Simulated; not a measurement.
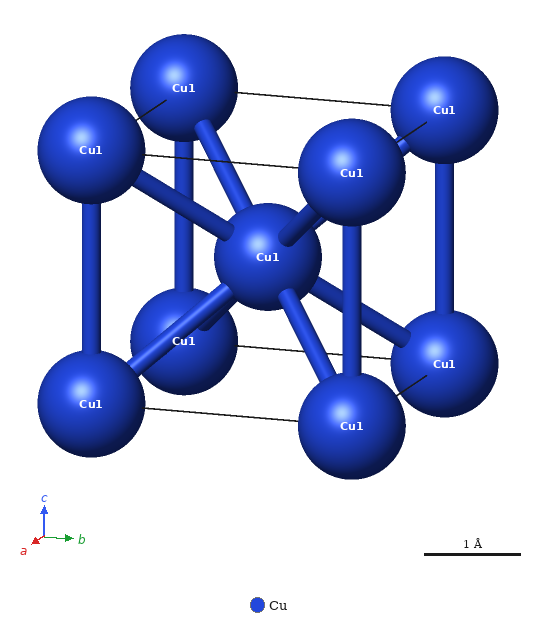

Fig. 1: The structure (ball-and-stick view of the cell 2 times as large as that of the calculation, set on its symmetry axes, seen slightly off an axis; atoms are numbered from 1 in the order of the input).

Phonon calculation, with input and output: Cu

- system: Cu (1 atom in the cell)
- method: DFT PBEsol, scalar-relativistic, plane waves, PAW, no spin polarisation

The structure derives from a Materials Project entry. It belongs to a series of runs on one base structure; here: response run with fmesh. Figures and captions count atoms from 1; the log counts them from 0 in places.

## The input
```yaml
crystal:
  lattice:
    - [-1.4441399112, 1.4441399112, 1.3626454423]
    - [1.4441399112, -1.4441399112, 1.3626454423]
    - [1.4441399112, 1.4441399112, -1.3626454423]
  atoms:
    - { symbol: Cu, position: [0.0, 0.0, 0.0] }
basis:
  ecutwfc: 420
kpoints:
  mp_grid: { grid: [24, 24, 24] }
hamiltonian:
  xc: pbesol
scf:
  occupations: { method: fermi_dirac, width: 0.15 }
output:
  eigenvalues: true
phonons:
  method: dfpt
  field_mesh: kpoints
```

Run on 1 thread of Arm Neoverse V2, 24 GiB of memory available, shared host.

Run as:
```bash
dft run input.yaml --threads 1 --pin off --max-ram 3072MiB --backend cpu --events-out ev --progress --plain --runs-dir out
```

## Log
```
zone centre: on kpoints.mp_grid the ground state, and the responses unless they are solved on pairs of k-points, stand on 1963 of the mesh's 13824 k-points, reduced under 8 symmetry operations, with k and −k counted as one. Each operation leaves every solved displacement unchanged or reverses it
Engine: dft, aarch64-unknown-linux-gnu
Pseudopotentials: kind: paw
Pseudopotential: Cu, paw, valence charge 19, recommended cutoff 420 eV (normal), Cu.paw
Functional definition: PBEsol
  exchange = pbesol_x
  correlation = pbesol_c
Crystal: 1 atoms, lattice volume = 11.367 Å³
Basis set: ecut = 420 eV, 225 PW (Γ), exchange–correlation on 36×36×36 points (8 copies of the dense FFT grid, shifted against one another)
Bands: 14, of which v1, the nominal top of the filled ones, is band 10 counted from 1 (9 counted from 0)
Symmetry: 16 space group operations
k-points: 1963 of 13824 (irreducible under 8 space group operations)
Non-local potential: Cu, projectors of the file, l = 0: 3, l = 1: 2, l = 2: 3, l = 3: 1
PAW form: soft (Blöchl's): semilocal exchange-correlation on the pseudo side does not see the compensation charge
PAW frozen core: Cu, regenerated for the run's functional, and the local potential with it (the file was generated under x = pbe(κ = 0.804, μ = 0.2195149727645171), c = pbe(β = 0.06672455060314922))
PAW one-centre angular grid: Cu, 590 points (default); XC on 64 Gauss nodes
Initial density: superposition of atomic densities (neutral atoms: chi_scale 0, normalization atom), corrected by the library's trained network
Initial wavefunctions: pseudopotential atomic-orbital guess
Functional: x = pbesol(κ = 0.804, μ = 0.12345679012345678), c = pbesol(β = 0.046)
SCF iter   1: F=—  HF=-6588.752582 eV  |F-HF|=—  |Δ(HF+E_count)|=         —  Δρ=2.20e-2  dr2=2.84e-2  ethr=1.77e-3  ⟨swp⟩=5.1  Hψ=135981  notcnv=0
preconditioner: auto → none  [metal: Δε(μ)=0.039 eV  Ē_g=17.557 eV  σ=0.150 eV  W_gap=0.06  n_scr=0 (ndim 8)  ℏωp=36.5 eV  f_vac=0.000  D(μ)=0.33/eV (n_scr^D=0)]
SCF iter   2: F=—  HF=-6588.746011 eV  |F-HF|=—  |Δ(HF+E_count)|=   6.57e-3  Δρ=9.50e-4  dr2=3.43e-5  ethr=1.50e-4  ⟨swp⟩=2.8  Hψ=57407  notcnv=0  defer=93
SCF iter   3: F=—  HF=-6588.746006 eV  |F-HF|=—  |Δ(HF+E_count)|=   5.04e-6  Δρ=1.07e-3  dr2=5.27e-5  ethr=1.80e-7  ⟨swp⟩=2.0  Hψ=46413  notcnv=0  defer=93
SCF iter   4: F=—  HF=-6588.746036 eV  |F-HF|=—  |Δ(HF+E_count)|=   3.08e-5  Δρ=1.01e-4  dr2=4.59e-7  ethr=1.80e-7  ⟨swp⟩=1.0  Hψ=27370  notcnv=0  defer=93
SCF iter   5: F=—  HF=-6588.746039 eV  |F-HF|=—  |Δ(HF+E_count)|=   2.60e-6  Δρ=5.03e-6  dr2=1.24e-9  ethr=2.42e-9  ⟨swp⟩=1.6  Hψ=36100  notcnv=0  defer=93
SCF iter   6: F=-6588.746039 eV  HF=-6588.746039 eV  |F-HF|=0.00e0  |Δ(HF+E_count)|=   1.23e-9  Δρ=1.48e-7  dr2=7.62e-13  ethr=1.00e-12  ⟨swp⟩=4.8  Hψ=135423  notcnv=0
SCF 1 converged in 6 iterations: F = -6588.746039 eV  dr2 = 7.62e-13
  greatest PAW one-centre occupation: 1.000 electrons in one spin orbital (limit 2), on the Cu atom at site 0 (counted from 0), in its partial waves of l = 0
```

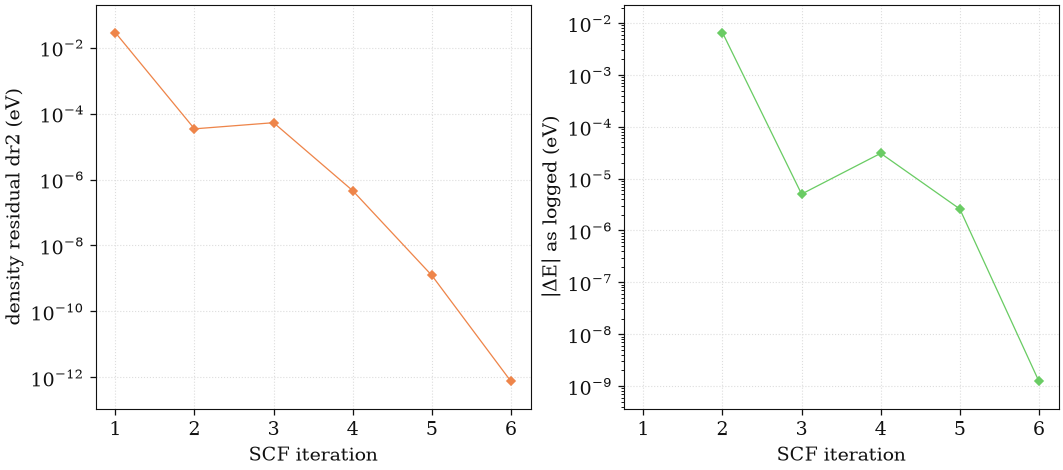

Fig. 2: Convergence of the self-consistent field: density residual dr2 and size of the energy change against the SCF iteration. The residual falls almost steadily, with no more than small rises.

```
DFPT response loops at Γ: preconditioner auto → Kerker (q_TF=auto, 2.972 Å⁻¹) (partly filled bands, converged f_vac=0.000); β = 1.00, the filter's whole step (`scf.mixing.beta` (0.50) is not read by the response loops under this deck's `scf.mixing.preconditioner`; to damp them name `kerker` or `kerker_dos`, under which they read `scf.mixing.beta`, and type it under 1.00, their step now; both keys bind the ground state too); Broyden in place of MSR1
SCF converged after 6 iterations
Free energy (F): -6588.746039 eV
Harris-Foulkes:  -6588.746039 eV  (|F-HF|=0.00e0)
Internal energy: -6588.722436 eV  (E = F + TS)
E sigma→0 (E₀):  -6588.734237 eV
Entropy (-TS):   -0.023603 eV (-23.603 meV/atom)
Fermi energy:    17.421800 eV
--- Per-component energies (eV) ---
  E_band       = -347.387525
  E_kinetic    = 300.581157
  E_local      = -3978.885378  (includes V_loc(G=0)·N_el)
  E_nonlocal   = 391.238168
  E_hartree    = 1752.085000
  E_xc         = -89.343735
  E_vxc        = -115.812687  (∫ρ·V_xc dr)
  E_paw        = -1625.937866  (= ΣΔE_a)
  E_vpaw       = -448.679069  (= ΣTr[D̂ρ^β])
  E_aug_tail   = 0.000235  (compensation charges beyond the density's cutoff)
  E_ewald      = -3338.666220
  E_core_change = 0.206202  (= ΣΔE_core)
  E_smearing   = -0.023603  (= −TS)
  E_closure    = 0.000000  (closes the sum)
  Σ components = -6588.746039   (vs F -6588.746039, Δ=0.00e0)
--- Band table (eV; the first three rows and the last of 1963) ---
  k-point 0: bands = ["-94.9339", "-52.3876", "-52.3819", "-52.3819", "7.6830", "14.0570", "14.3062", "14.3062", "15.1573", "15.4235", "42.2017", "42.2017", "43.7993", "46.1977"]
  k-point 1: bands = ["-94.9336", "-52.3883", "-52.3842", "-52.3819", "7.7493", "14.0587", "14.2947", "14.3325", "15.1435", "15.4216", "41.2097", "42.1986", "43.6222", "45.3309"]
  k-point 2: bands = ["-94.9327", "-52.3908", "-52.3904", "-52.3816", "7.9472", "14.0621", "14.2612", "14.4101", "15.1060", "15.4163", "39.2272", "42.0739", "43.1936", "44.4213"]
  k-point 1962: bands = ["-94.9013", "-52.4849", "-52.4849", "-52.4757", "12.5381", "12.5955", "15.8875", "15.8875", "15.9504", "24.9634", "24.9634", "27.2428", "30.7342", "31.4259"]
--- Phonons (Γ-DFPT): 2 representative perturbations + reference, on 1963 of 13824 k-points (Σ response iterations 6) ---
  k mesh reduced under 8 symmetry operations, with k and −k counted as one. Each operation leaves every solved displacement unchanged or reverses it
  ASR residual: 2.809e-4 → 0.000e0 eV/Å²; symmetrization residual: 6.236e-20 eV/Å²
  ASR residual per site (eV/Å²): 2.81e-4
  Γ frequencies (cm⁻¹): 0.00 0.00 0.00
  non-analytic LO–TO correction: not included (Born effective charges unavailable; polar crystals: no LO–TO splitting at Γ)
```

## Summary

- outcome: converged
- space group (tolerance 0.01 Å): I4/mmm (139)
- electrons treated: 19
- free energy: −6588.7460 eV
- Fermi energy: 17.422 eV
- gap on the k-point mesh: none (metallic)
- wall time: 62 s
- peak memory: 1.1 GiB

## Remarks

Results for this metal are sensitive to the k-point mesh.
